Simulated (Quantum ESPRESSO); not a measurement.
# O K ELNES/XANES of Nd2O3 (P-3m1) from DFT, part 4 of 5

Wanted: the O K-edge spectrum of Nd2O3 (P-3m1), site by site, with its photon-energy scale.

Quantum ESPRESSO 7.5; X-ray absorption near-edge structure, plane-wave PAW LDA, one-electron final states by a Lanczos continued fraction.

So far. Step 10 (Spectrum with FCH, O atom 3): The hole costs E(hole) − E(ground) = 521.44 eV, and the lowest empty level of the hole cell lies at 13.33 eV, which puts the zero at 534.77 eV. One term is added: -8.83 eV, since the hole is spin-paired here and a spin-polarised one costs that much less in the free atom (computed apart). The photon energy is then 525.94 eV.

## Step 15: Spectrum with FCH, O atom 4

Contents of xspectra.in:

```
&input_xspectra
   calculation='xanes_dipole', edge='K'
   prefix='x', outdir='tmp', xiabs=3, xe0=11.2868
   xonly_plot=.false., x_save_file='xanes.sav'
   xniter=3000, xcheck_conv=20, xerror=0.005
   xcoordcrys=.false., xepsilon(1)=1, xepsilon(2)=0, xepsilon(3)=0
/
&plot
   xnepoint=413, xemin=-10, xemax=45, terminator=.true., cut_occ_states=.true.
   xgamma=0.4
/
&pseudos
   filecore='../O.wfc'
/
&cut_occ
   cut_desmooth=0.1, cut_stepl=0.05, cut_stepu=0.05, cut_ierror=1e-5
/
4 4 4 0 0 0
```

On the command line:

```console
$ OMP_NUM_THREADS=1 mpirun --oversubscribe --bind-to none -np 4 xspectra.x -nk 4 -in xspectra.in > xspectra.out
```

Output:

```text
     [... banner and references ...]
Reading input_file

     calculation: xanes_dipole

     xepsilon  [cartesian coordinates]:   1.000000   0.000000   0.000000

     xonly_plot: FALSE
        => complete calculation: Lanczos + spectrum plot

     filecore (core-wavefunction file): ../O.wfc

     main plot parameters:
        cut_occ_states: TRUE
        gamma_mode:  constant
        -> using xgamma [eV]:  0.40
        xemin [eV]: -10.00
        xemax [eV]:  45.00
        xnepoint:  413
        xe0 [eV]:  11.286800 (energy zero read in input file)

[...]
Results of STEP 1 successfully written in x_save_file
     x_save_file name:
     ->  xanes.sav
     x_save_file version:  2

     ... End STEP 1 ...

     ... Begin STEP 2 ...

     The spectrum is calculated using the following parameters:
        xe0 [eV]:   11.2868
        the occupied states are elimintate from the spectrum
        xemin [eV]: -10.00
        xemax [eV]:  45.00
        xnepoint:  413
        constant broadening parameter [eV]:    0.400
        Core level energy [eV]:  -543.1
         (from electron binding energy of neutral atoms in X-ray data booklet)

     Cross-section successfully written in xanes.dat

     ... End STEP 2 ...

                                END JOB XSpectra
```

The job ended after 2.8 min (4 MPI ranks of AMD EPYC 9R14 (Zen 4), shared host; peak memory 0.26 GiB).

The O K spectrum, O atom 4, full core hole (charged cell) (energy from the lowest empty level; intensity scaled to a mean of 1 over the first 20 eV; the points at xe0, where the cut of filled states can leave a spike, are interpolated; polarised curves are means over the symmetry-equivalent atoms):

```csv
E (eV),isotropic,ε ⊥ c,ε ∥ c
-2.0,0.08,0.08,0.09
-0.5,0.28,0.28,0.29
1.0,1.40,1.15,1.90
2.5,1.07,0.99,1.22
4.0,1.54,1.57,1.47
5.5,1.51,1.72,1.08
7.0,0.72,0.67,0.82
8.5,0.83,0.81,0.86
10.0,0.92,0.81,1.12
11.5,1.11,0.99,1.34
13.0,0.83,0.74,1.02
14.5,0.90,1.05,0.61
16.0,0.64,0.76,0.40
17.5,0.68,0.78,0.47
19.0,0.73,0.75,0.67
20.5,0.81,0.72,0.99
22.0,1.13,1.04,1.30
23.5,0.94,0.88,1.05
25.0,0.67,0.63,0.76
26.5,0.57,0.60,0.50
28.0,0.60,0.68,0.45
29.5,0.60,0.70,0.42
31.0,0.68,0.79,0.48
```

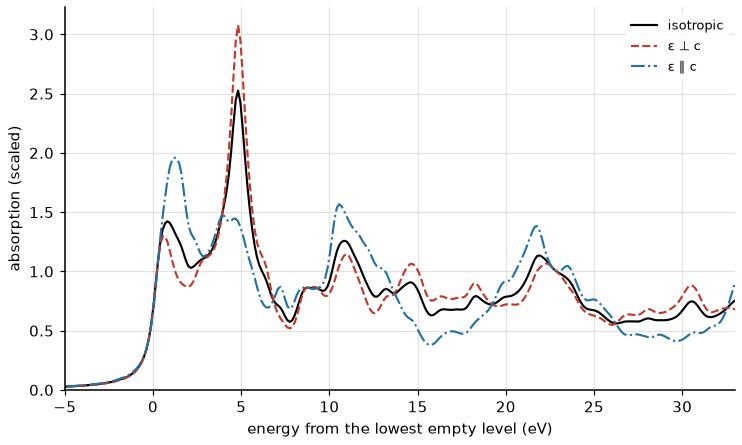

The O K edge, O atom 4, full core hole (charged cell): main maxima at 0.8, 4.8 and 10.8 eV.

Main maxima below 24 eV (height): 0.8 eV (1.42), 4.8 eV (2.53), 10.8 eV (1.26), 14.6 eV (0.91), 18.3 eV (0.79) and 21.9 eV (1.14). 

The hole costs E(hole) − E(ground) = 521.68 eV, and the lowest empty level of the hole cell lies at 13.15 eV, which puts the zero at 534.83 eV. With the free-atom term of -8.83 eV for this edge, the photon energy is 526.00 eV.

## Step 16: Another broadening

The final state's lifetime shortens with energy, so measured features broaden above the edge; the saved Lanczos coefficients are redrawn with a width that grows.

Contents of xspectra_plot.in:

```
&input_xspectra
   calculation='xanes_dipole', edge='K'
   prefix='x', outdir='tmp', xiabs=3, xe0=11.2868
   xonly_plot=.true., x_save_file='xanes.sav'
   xniter=3000, xcheck_conv=20, xerror=0.005
   xcoordcrys=.false., xepsilon(1)=1, xepsilon(2)=0, xepsilon(3)=0
/
&plot
   xnepoint=413, xemin=-10, xemax=45, terminator=.true., cut_occ_states=.true.
   gamma_mode='variable', gamma_energy(1)=4, gamma_energy(2)=25, gamma_value(1)=0.3, gamma_value(2)=2.5
/
&pseudos
   filecore='../O.wfc'
/
&cut_occ
   cut_desmooth=0.1, cut_stepl=0.05, cut_stepu=0.05, cut_ierror=1e-5
/
4 4 4 0 0 0
```

On the command line:

```console
$ OMP_NUM_THREADS=1 xspectra.x -in xspectra_plot.in > xspectra_plot.out
```

Output:

```text
     [... banner and references ...]
Reading input_file
     -------------------------------------------------------------------------

     calculation: xanes_dipole

     xonly_plot: TRUE
        => only the spectrum plot

     main plot parameters:
        cut_occ_states: TRUE
        gamma_mode:  variable
        -> first, constant up to point ( 4.00, 0.30) [eV]
        -> then, linear up to point (25.00, 2.50) [eV]
        -> finally, constant up to xemax
        xemin [eV]: -10.00
        xemax [eV]:  45.00
        xnepoint:  413
[...]
xemin [eV]: -10.00
        xemax [eV]:  45.00
        xnepoint:  413
        energy-dependent broadening parameter:
         -> first, constant up to point ( 4.00, 0.30) [eV]
         -> then, linear up to point (25.00, 2.50) [eV]
         -> finally, constant up to xemax
        Core level energy [eV]:  -543.1
         (from electron binding energy of neutral atoms in X-ray data booklet)

     Cross-section successfully written in xanes.dat

     -------------------------------------------------------------------------
                                END JOB XSpectra
     -------------------------------------------------------------------------
[key lines of the parts left out:]
Fermi level [eV]:   9.4250
```

It took 2.7 s on 1 MPI rank; peak memory 0.05 GiB.

With a Lorentzian half width 0.3 eV up to 4 eV, rising linearly to 2.5 eV at 25 eV (counted from xe0, 1.9 eV below the zero used here), the maxima are 0.8 eV (1.54), 4.8 eV (2.12), 10.8 eV (1.01) and 21.8 eV (0.82).

## Step 17: The atom with a core hole

The transition-state run needs a data set with half a core electron removed.

Contents of O.lda-n-kjpaw-1shch.ld1.in:

```
&input
   title='O', zed=8., rel=1, iswitch=3, dft='PZ',
   config='1s1.5 2s2 2p4.5'
/
&inputp
   file_pseudopw='O.lda-n-kjpaw-1shch.UPF', author='',
   lpaw=.true.,
   pseudotype=3,
   lloc=-1,
   rcloc=1.1,
   which_augfun='PSQ',
   rmatch_augfun_nc=.true.,
   nlcc=.true.,
   new_core_ps=.true.,
   rcore=0.7,
   tm=.true.,
   zval=6.5,
   lgipaw_reconstruction=.true., use_paw_as_gipaw=.true.
/
4
2S  1  0  2.00  0.00  1.00  1.30  0.0
2S  1  0  0.00  1.00  1.00  1.30  0.0
2P  2  1  4.50  0.00  0.90  1.35  0.0
2P  2  1  0.00  0.05  0.90  1.35  0.0
```

On the command line:

```console
$ ld1.x < O.lda-n-kjpaw-1shch.ld1.in > O.lda-n-kjpaw-1shch.ld1.out
```

Output:

```text
     [... banner and references ...]
PAW data will be used for GIPAW calculation
     --------------------------- All-electron run ----------------------------

     O
     scalar relativistic calculation

     atomic number is  8.00
     dft =PZ   lsd =0 sic =0 latt =0  beta=0.20 tr2=1.0E-14
     Exchange-correlation= PZ
                           (   1   1   0   0   0   0   0)
     mesh =1095 r(mesh) =  99.04343 a.u. xmin = -7.00 dx = 0.01250
     1 Ry =  13.60569312 eV, c = 137.03599908

     n l     nl                  e(Ry)          e(Ha)          e(eV)
[...]
2 1     2P   1( 4.50)       -0.76947       -0.76948        0.00001

     eps = 2.4E-17  iter =  4

     Etot =    -130.075694 Ry,     -65.037847 Ha,   -1769.769971 eV
     Etotps =   -44.927355 Ry,     -22.463677 Ha,    -611.267805 eV

     Ekin =      40.340910 Ry,      20.170455 Ha,     548.866042 eV
     Encl =    -105.243412 Ry,     -52.621706 Ha,   -1431.909565 eV
     Ehrt =      34.026261 Ry,      17.013130 Ha,     462.950861 eV
     Ecxc =     -14.051114 Ry,      -7.025557 Ha,    -191.175143 eV
     (Ecc =      -0.129215 Ry,      -0.064608 Ha,      -1.758062 eV)

     ---------------------- End of pseudopotential test ----------------------
```

It took 0.91 s on 1 MPI rank; peak memory 0.12 GiB.

## Step 18: Supercell with HCH, O atom 3

The holes are 6.7 Å apart. Half a hole is Slater's transition state, a compromise that weakens the attraction.

Changed against the first core-hole run: core hole from full to half.

Contents of scf.in:

```
&control
   calculation='scf', prefix='x', pseudo_dir='../pp', outdir='tmp', tprnfor=.true.
/
&system
   ibrav=0, nat=15, ntyp=3, nbnd=64
   ecutwfc=50, ecutrho=360
   occupations='fixed'
   tot_charge=0.5
/
&electrons
   conv_thr=1.5e-07, electron_maxstep=120
   mixing_beta=0.5
/
ATOMIC_SPECIES
Nd 1.0 Nd.lda-spdn-kjpaw.UPF
O0 1.0 O.lda-n-kjpaw-1shch.UPF
O 1.0 O.lda-n-kjpaw.UPF
CELL_PARAMETERS angstrom
  5.77074349 3.33174031 0.00000000
  0.00000000 -6.66348061 0.00000000
  1.92358116 3.33174031 -6.02041543
ATOMIC_POSITIONS crystal
Nd   0.08262002 0.58404665 0.75213994
Nd   0.41595335 0.25071331 0.75213994
Nd   0.74928669 0.91737998 0.75213994
Nd   0.58404665 0.74928669 0.24786006
Nd   0.91737998 0.41595335 0.24786006
Nd   0.25071331 0.08262002 0.24786006
O0   0.00000000 0.00000000 0.00000000
O    0.33333333 0.66666667 0.00000000
O    0.66666667 0.33333333 0.00000000
O    0.21505428 0.45161239 0.35483716
O    0.54838761 0.11827905 0.35483716
O    0.88172095 0.78494572 0.35483716
O    0.45161239 0.88172095 0.64516284
O    0.78494572 0.54838761 0.64516284
O    0.11827905 0.21505428 0.64516284
K_POINTS automatic
4 4 4 0 0 0
```

On the command line:

```console
$ OMP_NUM_THREADS=1 mpirun --oversubscribe --bind-to none -np 4 pw.x -nk 4 -in scf.in > scf.out
```

Output:

```text
     [... banner and references ...]
[banner, memory and clock lines left out]
using ibrav=0 with symmetry is DISCOURAGED, use correct ibrav instead

     G-vector sticks info

     bravais-lattice index     =            0
     lattice parameter (alat)  =      12.5922  a.u.
     unit-cell volume          =    1562.2696 (a.u.)^3
     number of atoms/cell      =           15
     number of atomic types    =            3
     number of electrons       =       120.00
     number of Kohn-Sham states=           64
     kinetic-energy cutoff     =      50.0000  Ry
     charge density cutoff     =     360.0000  Ry
     scf convergence threshold =      1.5E-07
     mixing beta               =       0.5000
     number of iterations used =            8  plain     mixing
     Exchange-correlation= SLA  PZ   NOGX NOGC
                           (   1   1   0   0   0   0   0)

     celldm(1)=  12.592153  celldm(2)=   0.000000  celldm(3)=   0.000000
     celldm(4)=   0.000000  celldm(5)=   0.000000  celldm(6)=   0.000000

     crystal axes: (cart. coord. in units of alat)
               a(1) = (   0.866025   0.500000   0.000000 )
               a(2) = (   0.000000  -1.000000   0.000000 )
               a(3) = (   0.288675   0.500000  -0.903494 )

     reciprocal axes: (cart. coord. in units 2 pi/alat)
               b(1) = (  1.154701  0.000000  0.368938 )
               b(2) = (  0.577350 -1.000000 -0.368938 )
               b(3) = (  0.000000  0.000000 -1.106814 )

     PseudoPot. #1 for Nd:     Pseudo is Projector augmented-wave + core cor, Zval = 11.0

     ../pp/O.lda-n-kjpaw-1shch.UPF
     Pseudo is Projector augmented-wave + core cor, Zval =  6.5
     Shape of augmentation charge: PSQ
[...]
ethr =  4.04E-09,  avg # of iterations =  2.0

     total energy              =   -3287.18436730 Ry
     estimated scf accuracy    <       0.00000152 Ry

     iteration # 15     ecut=    50.00 Ry     beta= 0.50
     Davidson diagonalization with overlap
     ethr =  1.27E-09,  avg # of iterations =  4.7

     End of self-consistent calculation

          k = 0.0000 0.0000 0.0000 (  9325 PWs)   bands (ev):

   -25.7882 -25.6554 -25.6424 -25.6424 -25.6419 -25.6419  -8.8449  -8.8449
    -8.8312  -8.8312  -8.8230  -8.2066  -7.6085  -7.1129  -7.0705  -6.8107
    -6.8107  -6.7935  -6.7935  -6.7029  -6.7029  -6.6038  -6.5406  -6.5406
[...]
8.0653   8.0653   8.1307   8.1307   8.5224   8.9441   8.9441   9.0797
     9.0797   9.1214   9.1362   9.3681  13.6332  13.6716  13.7751  14.0914

     [... bands of 13 further k-points ...]

     highest occupied, lowest unoccupied level (ev):     9.3681   13.2713

!    total energy              =   -3287.18436771 Ry
     total all-electron energy =   -116737.238081 Ry
     estimated scf accuracy    <       0.00000012 Ry

     The total energy is the sum of the following terms:
     one-electron contribution =     -84.21543673 Ry
     hartree contribution      =     124.63925004 Ry
     xc contribution           =    -477.30239514 Ry
     ewald contribution        =    -602.98944985 Ry
     one-center paw contrib.   =   -2247.31633603 Ry

     convergence has been achieved in  15 iterations

     Forces acting on atoms (cartesian axes, Ry/au):

     atom    1 type  1   force =     0.00006229    0.02221356    0.02694050
     atom    2 type  1   force =     0.01920636   -0.01116073    0.02694050
     atom    3 type  1   force =    -0.01926865   -0.01105283    0.02694050
[...]
atom   14 type  3   force =     0.00195316   -0.00132059   -0.00632664
     atom   15 type  3   force =     0.00016709    0.00235178   -0.00632664

     Total force =     0.087115     Total SCF correction =     0.000502

     XML data file, charge density, pseudopotentials, collected wavefunctions
```

It took 67 s on 4 MPI ranks; peak memory 0.39 GiB; 4.5 min of CPU time.

Energy with the hole: -1588291.037 eV, cores included.

## Step 19: Spectrum with HCH, O atom 3

Changed against the first core-hole run: core hole from full to half.

xspectra.in: that of step 15 with these lines changed.

```diff
@@ -2,3 +2,3 @@
    calculation='xanes_dipole', edge='K'
-   prefix='x', outdir='tmp', xiabs=3, xe0=11.2868
+   prefix='x', outdir='tmp', xiabs=2, xe0=11.3197
    xonly_plot=.false., x_save_file='xanes.sav'
```

On the command line:

```console
$ OMP_NUM_THREADS=1 mpirun --oversubscribe --bind-to none -np 4 xspectra.x -nk 4 -in xspectra.in > xspectra.out
```

Output:

```text
     [... banner and references ...]
Reading input_file

     calculation: xanes_dipole

     xepsilon  [cartesian coordinates]:   1.000000   0.000000   0.000000

     xonly_plot: FALSE
        => complete calculation: Lanczos + spectrum plot

     filecore (core-wavefunction file): ../O.wfc

     main plot parameters:
        cut_occ_states: TRUE
        gamma_mode:  constant
        -> using xgamma [eV]:  0.40
        xemin [eV]: -10.00
        xemax [eV]:  45.00
        xnepoint:  413
        xe0 [eV]:  11.319700 (energy zero read in input file)

[...]
Results of STEP 1 successfully written in x_save_file
     x_save_file name:
     ->  xanes.sav
     x_save_file version:  2

     ... End STEP 1 ...

     ... Begin STEP 2 ...

     The spectrum is calculated using the following parameters:
        xe0 [eV]:   11.3197
        the occupied states are elimintate from the spectrum
        xemin [eV]: -10.00
        xemax [eV]:  45.00
        xnepoint:  413
        constant broadening parameter [eV]:    0.400
        Core level energy [eV]:  -543.1
         (from electron binding energy of neutral atoms in X-ray data booklet)

     Cross-section successfully written in xanes.dat

     ... End STEP 2 ...

                                END JOB XSpectra
```

The job ended after 2.6 min (4 MPI ranks; peak memory 0.25 GiB; 10 min of CPU time).

```csv
E (eV),first run,this run
-2.0,0.08,0.07
-1.0,0.15,0.12
0.0,0.47,0.32
1.0,2.24,1.42
2.0,1.56,1.71
3.0,1.29,1.42
4.0,1.34,1.31
5.0,1.65,1.72
6.0,1.38,1.90
7.0,0.75,0.99
8.0,0.89,0.94
9.0,0.70,0.85
10.0,0.47,0.51
11.0,0.54,0.54
12.0,0.67,0.63
13.0,0.67,0.65
14.0,0.80,0.76
15.0,0.81,0.81
16.0,0.61,0.57
17.0,0.79,0.68
18.0,1.10,1.04
19.0,0.89,0.82
20.0,0.99,0.95
21.0,0.93,0.92
22.0,0.88,0.91
23.0,0.69,0.75
24.0,0.54,0.57
25.0,0.48,0.50
26.0,0.39,0.38
27.0,0.40,0.37
28.0,0.47,0.42
29.0,0.58,0.49
30.0,0.68,0.55
31.0,0.73,0.60
32.0,0.79,0.70
```

The scaled spectrum changes by 17 % r.m.s. A shift of +0.2 eV leaves 9 %. The highest intensity below 16 eV goes from 1.1 eV (2.42) to 1.5 eV (2.18).

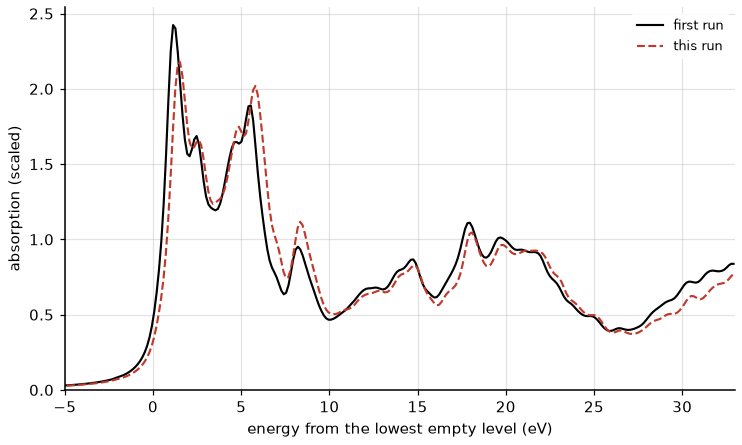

The effect of the change (core hole from full to half).

## Step 20: Reference energy of the cell

The cell and mesh change for the next run, so it gets a reference energy of its own.

Contents of scf.in:

```
&control
   calculation='scf', prefix='x', pseudo_dir='../pp', outdir='tmp', tprnfor=.true.
/
&system
   ibrav=0, nat=5, ntyp=2, nbnd=24
   ecutwfc=50, ecutrho=360
   occupations='fixed'
/
&electrons
   conv_thr=5.0e-08, electron_maxstep=120
   mixing_beta=0.5
/
ATOMIC_SPECIES
Nd 1.0 Nd.lda-spdn-kjpaw.UPF
O 1.0 O.lda-n-kjpaw.UPF
CELL_PARAMETERS angstrom
  -1.92358116 -3.33174031 0.00000000
  -3.84716233 0.00000000 0.00000000
  0.00000000 0.00000000 -6.02041543
ATOMIC_POSITIONS crystal
Nd   0.33333333 0.33333333 0.75213994
Nd   0.66666667 0.66666667 0.24786006
O    0.00000000 0.00000000 0.00000000
O    0.33333333 0.33333333 0.35483716
O    0.66666667 0.66666667 0.64516284
K_POINTS automatic
5 5 3 0 0 0
```

On the command line:

```console
$ OMP_NUM_THREADS=1 mpirun --oversubscribe --bind-to none -np 4 pw.x -nk 4 -in scf.in > scf.out
```

Output:

```text
     [... banner and references ...]
[banner, memory and clock lines left out]
using ibrav=0 with symmetry is DISCOURAGED, use correct ibrav instead

     G-vector sticks info

     bravais-lattice index     =            0
     lattice parameter (alat)  =       7.2701  a.u.
     unit-cell volume          =     520.7565 (a.u.)^3
     number of atoms/cell      =            5
     number of atomic types    =            2
     number of electrons       =        40.00
[...]
Forces acting on atoms (cartesian axes, Ry/au):

     atom    1 type  1   force =     0.00000000    0.00000000    0.01534742
     atom    2 type  1   force =    -0.00000000    0.00000000   -0.01534742
     atom    3 type  2   force =    -0.00000000    0.00000000    0.00000000
     atom    4 type  2   force =     0.00000000    0.00000000    0.00126936
     atom    5 type  2   force =    -0.00000000    0.00000000   -0.00126936

     Total force =     0.021779     Total SCF correction =     0.000053

     XML data file, charge density, pseudopotentials, collected wavefunctions
[key lines of the parts left out:]
!    total energy              =   -1094.01153916 Ry
convergence has been achieved in  12 iterations
```

Elapsed: 7.7 s, on 4 MPI ranks; peak memory 0.14 GiB; 30 s of CPU time.

## Step 21: Cell with FCH, O atom 3

A smaller cell brings the holes closer; here they are 3.8 Å apart.

Changed against the first core-hole run: supercell atoms from 15 to 5.

scf.in: that of step 20 with these lines changed.

```diff
@@ -4,5 +4,6 @@
 &system
-   ibrav=0, nat=5, ntyp=2, nbnd=24
+   ibrav=0, nat=5, ntyp=3, nbnd=24
    ecutwfc=50, ecutrho=360
    occupations='fixed'
+   tot_charge=1
 /
@@ -14,2 +15,3 @@
 Nd 1.0 Nd.lda-spdn-kjpaw.UPF
+O0 1.0 O.lda-n-kjpaw-1sch.UPF
 O 1.0 O.lda-n-kjpaw.UPF
@@ -22,3 +24,3 @@
 Nd   0.66666667 0.66666667 0.24786006
-O    0.00000000 0.00000000 0.00000000
+O0   0.00000000 0.00000000 0.00000000
 O    0.33333333 0.33333333 0.35483716
```

Output:

```text
     [... banner and references ...]
[banner, memory and clock lines left out]
using ibrav=0 with symmetry is DISCOURAGED, use correct ibrav instead

     G-vector sticks info

     bravais-lattice index     =            0
     lattice parameter (alat)  =       7.2701  a.u.
     unit-cell volume          =     520.7565 (a.u.)^3
     number of atoms/cell      =            5
     number of atomic types    =            3
     number of electrons       =        40.00
[...]
Forces acting on atoms (cartesian axes, Ry/au):

     atom    1 type  1   force =     0.00000000    0.00000000    0.09269689
     atom    2 type  1   force =    -0.00000000    0.00000000   -0.09269689
     atom    3 type  2   force =    -0.00000000    0.00000000    0.00000000
     atom    4 type  3   force =     0.00000000    0.00000000    0.03204688
     atom    5 type  3   force =    -0.00000000   -0.00000000   -0.03204688

     Total force =     0.138706     Total SCF correction =     0.000249

     XML data file, charge density, pseudopotentials, collected wavefunctions
[key lines of the parts left out:]
!    total energy              =   -1105.44809361 Ry
convergence has been achieved in  13 iterations
```

It took 8.5 s on 4 MPI ranks; peak memory 0.14 GiB; 33 s of CPU time.

(Part 4 of 5 ends here.)

[Banner, clock and machine lines of the logs are left out without a mark of their own.]

[Logs are printed without paths, hosts, clocks, repeated set-up lines and the standing remarks that a program may print on its own settings, such as how far it seeks lower states.]

[Hosts, paths, dates, database ids (printed as entryN), source tags and the programs' standing remarks are cut or masked in the printed files.]

[Lists of maxima count a maximum above −3 eV only where it reaches 4 % of the highest in the window and stands out from its surroundings by 2 % of it (1.5 % where it reaches 55 %); shoulders and weaker maxima are passed over, and of the rest the first, up to two pre-edge ones and the few strongest are named.]
